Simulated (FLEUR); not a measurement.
# Ta3W2 in FLEUR: further runs

One slab, Ta3W2, is run at these levels: PBE; tasks: single point, relaxation of the atoms.

All numbers are computed with FLEUR MaX-R8.1 (later development tree); they aren't measurements. Logs are shortened: lines on timing, memory, paths and dates and some standing lists are left out, and cuts for length are marked.

## 1. The slab as given

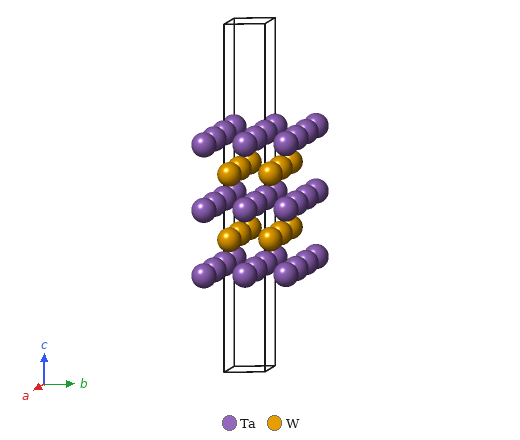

The structure, seen slightly off an axis (tantalum purple, tungsten amber).

## 2. Single point, PBE (the (0 0 1) slab of TaW, cut from the database cell, not relaxed)

The input, inp.xml:

```xml
<?xml version="1.0" encoding="UTF-8" standalone="no"?>
<fleurInput fleurInputVersion="0.39">
   <comment>
      Ta3W2                                                                                               
   </comment>
   <calculationSetup>
      <cutoffs Kmax="4.14" Gmax="12.8" GmaxXC="12.8" numbands="0"/>
      <scfLoop itmax="90" minDistance="0.0001" maxIterBroyd="40" imix="Anderson" alpha="0.05" precondParam="0.0" spinf="2.0" sdNocoIR="T"/>
      <coreElectrons ctail="T" frcor="F" kcrel="0" coretail_lmax="0"/>
      <xcFunctional name="pbe" relativisticCorrections="F"/>
      <magnetism jspins="1"/>
      <soc l_soc="F" theta="0.0" phi="0.0" spav="F"/>
      <expertModes spex="0" secvar="F"/>
      <geometryOptimization l_f="T" forcealpha="1.0" forcemix="BFGS" epsdisp="0.0005" epsforce="0.0002"/>
      <ldaU l_linMix="F" mixParam="0.05" spinf="1.0"/>
   </calculationSetup>
   <cell>
      <bzIntegration valenceElectrons="137.0" mode="hist" fermiSmearingEnergy="0.00183747">
         <kPointListSelection listName="default-1"/>
         <!-- k-points included here -->
         <xi:include xmlns:xi="http://www.w3.org/2001/XInclude" href="kpts.xml"> </xi:include>
      </bzIntegration>
      <!-- symmetry operations included here -->
      <xi:include xmlns:xi="http://www.w3.org/2001/XInclude" href="sym.xml"> </xi:include>
      <filmLattice scale="1.0" dVac="22.63" dTilda="25.13">
         <bravaisMatrixFilm>
            <row-1>    5.3207716191272612     0.0000000000000000</row-1>
            <row-2>   -1.8234990706425571     4.9985459648767590</row-2>
         </bravaisMatrixFilm>
         <vacuumEnergyParameters vacuum="1" spinUp="-.25" spinDown="-.25"/>
      </filmLattice>
[... 21 lines left out ...]
            <coreConfig>(1s1/2) (2s1/2) (2p1/2) (2p3/2) (3s1/2) (3p1/2) (3p3/2) (4s1/2) (3d3/2) (3d5/2) (4p1/2) (4p3/2) (4d3/2) (4d5/2)</coreConfig>
            <valenceConfig>(5s1/2) (5p1/2) (5p3/2) (6s1/2) (4f5/2) (4f7/2) (5d3/2) (5d5/2)</valenceConfig>
            <stateOccupation state="(5d3/2)" spinUp="0.800000" spinDown="0.800000"/>
            <stateOccupation state="(5d5/2)" spinUp="1.200000" spinDown="1.200000"/>
         </electronConfig>
         <energyParameters s="6" p="6" d="5" f="4"/>
         <lo type="SCLO" l="0" n="5" eDeriv="0"/>
         <lo type="SCLO" l="1" n="5" eDeriv="0"/>
         <lo type="SCLO" l="2" n="5" eDeriv="2"/>
         <lo type="SCLO" l="3" n="4" eDeriv="2"/>
      </species>
   </atomSpecies>
   <atomGroups>
      <atomGroup species="Tantalum (Ta)">
         <filmPos label="                   1">.0000000000 .0000000000 -8.5442046725</filmPos>
         <filmPos label="                   5">.0000000000 .0000000000 8.5442047179</filmPos>
         <force calculate="T" relaxXYZ="TTT"/>
      </atomGroup>
      <atomGroup species="Tungsten (W)">
         <filmPos label="                   2">1.000/2.000 1.000/2.000 -4.2721023249</filmPos>
         <filmPos label="                   4">1.000/2.000 1.000/2.000 4.2721023703</filmPos>
         <force calculate="T" relaxXYZ="TTT"/>
      </atomGroup>
      <atomGroup species="Tantalum (Ta)">
         <filmPos label="                   3">.0000000000 .0000000000 .0000000227</filmPos>
         <force calculate="T" relaxXYZ="TTT"/>
      </atomGroup>
   </atomGroups>
   <output dos="F" band="F" slice="F">
      <checks vchk="F" cdinf="F"/>
      <bandDOS minEnergy="-.5*Htr" maxEnergy="0.5*Htr" sigma="0.015" storeEVData="T"/>
      <vacuumDOS vacdos="F" integ="F" star="F" nstars="0" locx1="0.0" locy1="0.0" locx2="0.0" locy2="0.0" nstm="0" tworkf="0.0"/>
      <unfoldingBand unfoldBand="F" supercellX="1" supercellY="1" supercellZ="1"/>
      <plotting iplot="0" polar="F">
         <plot TwoD="T" vec1="  1.0  0.0  0.0" vec2="  0.0  1.0  0.0" vec3="  0.0  0.0  1.0" zero="  0.0  0.0 -0.5" file="plot"/>
      </plotting>
      <chargeDensitySlicing numkpt="0" minEigenval="0.0" maxEigenval="0.0" nnne="0" pallst="F"/>
      <specialOutput eonly="F"/>
      <moessbauerParams electricFieldGradient="T" isomerShift="T" coreHyperfine="T" valenceHyperfine="T"/>
      <magneticCircularDichroism mcd="F" energyLo="-10.0" energyUp="0.0"/>
   </output>
  <!-- We include the file relax.xml here to enable relaxations (see documentation) -->
  <xi:include xmlns:xi="http://www.w3.org/2001/XInclude" href="relax.xml"> <xi:fallback/> </xi:include>
</fleurInput>
```

The input, crystal.txt:

```
Ta3W2
&input film=T /
2.8156310853  0.0000000000  0.0000000000
-0.9649541523  2.6451166123  0.0000000000
0.0000000000  0.0000000000  24.0427968200
1.8897261246
1.0 1.0 1.0

5
73 0.0000000000  0.0000000000  -8.5442046725
74 0.5000000000  0.5000000000  -4.2721023249
73 0.0000000000  0.0000000000  0.0000000227
74 0.5000000000  0.5000000000  4.2721023703
73 0.0000000000  0.0000000000  8.5442047179

&kpt div1=10 div2=10 div3=1 gamma=T /
```

Potentials or basis: all-electron, FLAPW.

Launch:

```
$ inpgen -f crystal.txt -profile fastHighL
$ # inp.xml edited to the form shown
$ mpirun -n 4 fleur_MPI -pe_per_kpt 1
```

Output:

```text
Welcome to FLEUR        (www.flapw.de)
      MaX-Release 8.1          (www.max-centre.eu)

 ========== k-point set info ==========
 Selected k-point list: default-1
 k-point list type: mesh
 10 x 10 x 1
 Number of k points: 31

 ------------Calculation Setup---------------------------
 Number of MPI-tasks      :            4
 Number of PE/node        :            4
 Number of OMP-threads    :            1
 Using exactly            1  PE per kpt
 Using exactly            1  PE per kpt
 Using exactly            1  PE per kpt
 k-points in parallel     :            4
 pe's per k-point         :            1
 No of k-point loops      :            7
 Info/Warning             : your k-point parallelism is not fully load-balanced
 Using exactly            1  PE per kpt
 Eigenvalue solver        :       lapack
 Number of basis functions:          961
 Approximate size of matrices (H+S) per k-point:         0.014 GB
 --------------------------------------------------------
 Iteration:     1   Distance:      16.49269154 me/bohr^3
 Iteration:     2   Distance:      15.44991753 me/bohr^3
 Iteration:     3   Distance:      12.92440741 me/bohr^3
 Iteration:     4   Distance:      11.11592854 me/bohr^3
 Iteration:     5   Distance:       8.18161752 me/bohr^3
 Iteration:     6   Distance:       5.65536495 me/bohr^3
 Iteration:     7   Distance:       4.16216671 me/bohr^3
 Iteration:     8   Distance:       1.81111605 me/bohr^3
 Iteration:     9   Distance:       1.47320774 me/bohr^3
 Iteration:    10   Distance:       0.71994087 me/bohr^3
 Iteration:    11   Distance:       0.65467157 me/bohr^3
 Iteration:    12   Distance:       0.11363311 me/bohr^3
 Iteration:    13   Distance:       0.09913681 me/bohr^3
 Iteration:    14   Distance:       0.02626325 me/bohr^3
 Iteration:    15   Distance:       0.01693913 me/bohr^3
 Iteration:    16   Distance:       0.01006476 me/bohr^3
 Iteration:    17   Distance:       0.00413055 me/bohr^3
 Iteration:    18   Distance:       0.00281698 me/bohr^3
 Iteration:    19   Distance:       0.00051033 me/bohr^3
 Iteration:    20   Distance:       0.00041723 me/bohr^3
 Iteration:    21   Distance:       0.00019406 me/bohr^3
 Iteration:    22   Distance:       0.00007953 me/bohr^3

 Reset of history

 ********************************************************************
 Run finished successfully
 Stop message:
   Structural relaxation: new displacements generated
 ********************************************************************
```

Run time: 2.8 min. Hardware: 4 MPI ranks of Arm Neoverse V1, shared host.

Results:

```yaml
Free_energy: -2155429.0725 eV
Largest_force: 0.405 eV/Å
Band_gap_on_the_k_mesh: none (metal or under the smearing width)
Valence_electrons_inside_the_program's_atomic_spheres: Ta 24.42, 24.50; W 25.51 (radii Ta 2.37, W 2.37 bohr)
Work_function_of_the_upper_face: 4.76 eV
Work_function_of_the_lower_face: 4.76 eV
```

Forces on the atoms (eV/Å):
```
Ta   0.000  0.000  0.280
W    0.000  0.000 -0.405
Ta   0.000  0.000  0.000
W    0.000  0.000  0.405
Ta   0.000  0.000 -0.280
```

Levels at points of the mesh, in eV from the Fermi level:
| k point | band 66 | band 67 | band 68 | band 69 | band 70 | band 71 |
| --- | --- | --- | --- | --- | --- | --- |
| (0.00, 0.00, 0.00) | -0.42 | -0.32 | -0.04 | 0.13 | 0.14 | 0.33 |
| (0.00, 0.50, 0.00) | -0.67 | -0.21 | 0.19 | 1.13 | 1.78 | 2.33 |
| (0.50, 0.50, 0.00) | -0.55 | 1.21 | 1.44 | 1.63 | 1.86 | 2.29 |

Core levels (eV from the Fermi level):
```csv
atom,levels
1 Ta,"1s1/2 -67274.7, 2s1/2 -11546.3, 2p1/2 -11033.3, 2p3/2 -9762.9, 3s1/2 -2640.8, 3p1/2 -2413.1, 3p3/2 -2139.6, 4s1/2 -534.1, 3d3/2 -1755.7, 3d5/2 -1696.1, 4p1/2 -440.3, 4p3/2 -377.3, 4d3/2 -223.3, 4d5/2 -211.7"
2 W,"1s1/2 -69395.1, 2s1/2 -11964.8, 2p1/2 -11440.1, 2p3/2 -10087.2, 3s1/2 -2751.3, 3p1/2 -2517.9, 3p3/2 -2225.4, 4s1/2 -563.3, 3d3/2 -1833.0, 3d5/2 -1769.4, 4p1/2 -466.5, 4p3/2 -398.7, 4d3/2 -240.0, 4d5/2 -227.5"
3 Ta,"1s1/2 -67274.1, 2s1/2 -11545.8, 2p1/2 -11032.8, 2p3/2 -9762.4, 3s1/2 -2640.3, 3p1/2 -2412.6, 3p3/2 -2139.1, 4s1/2 -533.6, 3d3/2 -1755.2, 3d5/2 -1695.6, 4p1/2 -439.8, 4p3/2 -376.8, 4d3/2 -222.8, 4d5/2 -211.2"
4 W,"1s1/2 -69395.1, 2s1/2 -11964.8, 2p1/2 -11440.1, 2p3/2 -10087.2, 3s1/2 -2751.3, 3p1/2 -2517.9, 3p3/2 -2225.4, 4s1/2 -563.3, 3d3/2 -1833.0, 3d5/2 -1769.4, 4p1/2 -466.5, 4p3/2 -398.7, 4d3/2 -240.0, 4d5/2 -227.5"
5 Ta,"1s1/2 -67274.7, 2s1/2 -11546.3, 2p1/2 -11033.3, 2p3/2 -9762.9, 3s1/2 -2640.8, 3p1/2 -2413.1, 3p3/2 -2139.6, 4s1/2 -534.1, 3d3/2 -1755.7, 3d5/2 -1696.1, 4p1/2 -440.3, 4p3/2 -377.3, 4d3/2 -223.3, 4d5/2 -211.7"
```

## 3. Relaxation of the atoms, PBE

Changes to inp.xml since step 2:

```diff
@@ -13,3 +13,3 @@
       <expertModes spex="0" secvar="F"/>
-      <geometryOptimization l_f="T" forcealpha="1.0" forcemix="BFGS" epsdisp="0.0005" epsforce="0.0002"/>
+      <geometryOptimization l_f="T" forcealpha="1.0" forcemix="BFGS" epsdisp="0.0005" epsforce="0.0005"/>
       <ldaU l_linMix="F" mixParam="0.05" spinf="1.0"/>
```

Changes to crystal.txt since step 2:

```diff
@@ -15,2 +15,2 @@
 
-&kpt div1=10 div2=10 div3=1 gamma=T /
+&kpt div1=7 div2=7 div3=1 gamma=T /
```

Potentials or basis: all-electron, FLAPW.

Launch:

```
$ inpgen -f crystal.txt -profile fastHighL
$ # inp.xml edited to the form shown
$ mpirun -n 4 fleur_MPI -pe_per_kpt 1   # started 6 times, once a step
```

Wall time 6.6 min (4 MPI ranks of Arm Neoverse V1, shared host).

The run converged. Its results:

* Free energy: -2155429.1349 eV
* Energy gained by relaxing: 3.4 meV/atom
* Ionic steps: 6
* Band gap on the k mesh: none (metal or under the smearing width)
* Valence electrons inside the program's atomic spheres: Ta 24.44, 24.49; W 25.52 (radii Ta 2.37, W 2.37 bohr)
* Work function of the upper face: 4.80 eV
* Work function of the lower face: 4.80 eV

The path:
```
step  energy change (eV)  largest force (eV/Å)
   1              0.0000                0.4618
   2             -0.0059                0.3714
   3             -0.0171                0.0119
   4             -0.0171                0.0075
   5             -0.0172                0.0054
   6             -0.0172                0.0018
```

Final structure:
```xyz
5
Lattice="2.8156 0.0000 0.0000 -0.9650 2.6451 0.0000 0.0000 0.0000 24.0428" Properties=species:S:1:pos:R:3 pbc="T T T"
Ta    0.0000    0.0000    7.5201
W     0.9253    1.3226    9.7387
Ta    0.0000    0.0000   12.0214
W     0.9253    1.3226   14.3041
Ta    0.0000    0.0000   16.5227
```

Levels at points of the mesh, in eV from the Fermi level:
```
           k point  band 64  band 65  band 66  band 67  band 68  band 69  band 70  band 71  band 72  band 73
(0.00, 0.00, 0.00)    -0.72    -0.50    -0.41    -0.27    -0.06     0.12     0.12     0.43     0.91     1.26
```

Core levels (eV from the Fermi level):
| atom | levels |
| --- | --- |
| 1 Ta | 1s1/2 -67274.7, 2s1/2 -11546.3, 2p1/2 -11033.3, 2p3/2 -9762.9, 3s1/2 -2640.8, 3p1/2 -2413.1, 3p3/2 -2139.6, 4s1/2 -534.1, 3d3/2 -1755.7, 3d5/2 -1696.1, 4p1/2 -440.3, 4p3/2 -377.3, 4d3/2 -223.3, 4d5/2 -211.7 |
| 2 W | 1s1/2 -69395.2, 2s1/2 -11964.8, 2p1/2 -11440.1, 2p3/2 -10087.2, 3s1/2 -2751.3, 3p1/2 -2518.0, 3p3/2 -2225.4, 4s1/2 -563.3, 3d3/2 -1833.0, 3d5/2 -1769.4, 4p1/2 -466.5, 4p3/2 -398.8, 4d3/2 -240.0, 4d5/2 -227.5 |
| 3 Ta | 1s1/2 -67274.1, 2s1/2 -11545.9, 2p1/2 -11032.8, 2p3/2 -9762.5, 3s1/2 -2640.4, 3p1/2 -2412.6, 3p3/2 -2139.1, 4s1/2 -533.7, 3d3/2 -1755.2, 3d5/2 -1695.7, 4p1/2 -439.8, 4p3/2 -376.8, 4d3/2 -222.8, 4d5/2 -211.2 |
| 4 W | 1s1/2 -69395.2, 2s1/2 -11964.8, 2p1/2 -11440.1, 2p3/2 -10087.2, 3s1/2 -2751.3, 3p1/2 -2518.0, 3p3/2 -2225.4, 4s1/2 -563.3, 3d3/2 -1833.0, 3d5/2 -1769.4, 4p1/2 -466.5, 4p3/2 -398.8, 4d3/2 -240.0, 4d5/2 -227.5 |
| 5 Ta | 1s1/2 -67274.7, 2s1/2 -11546.3, 2p1/2 -11033.3, 2p3/2 -9762.9, 3s1/2 -2640.8, 3p1/2 -2413.1, 3p3/2 -2139.6, 4s1/2 -534.1, 3d3/2 -1755.7, 3d5/2 -1696.1, 4p1/2 -440.3, 4p3/2 -377.3, 4d3/2 -223.3, 4d5/2 -211.7 |

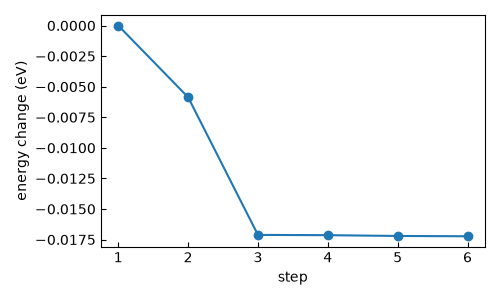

Energy along the run.
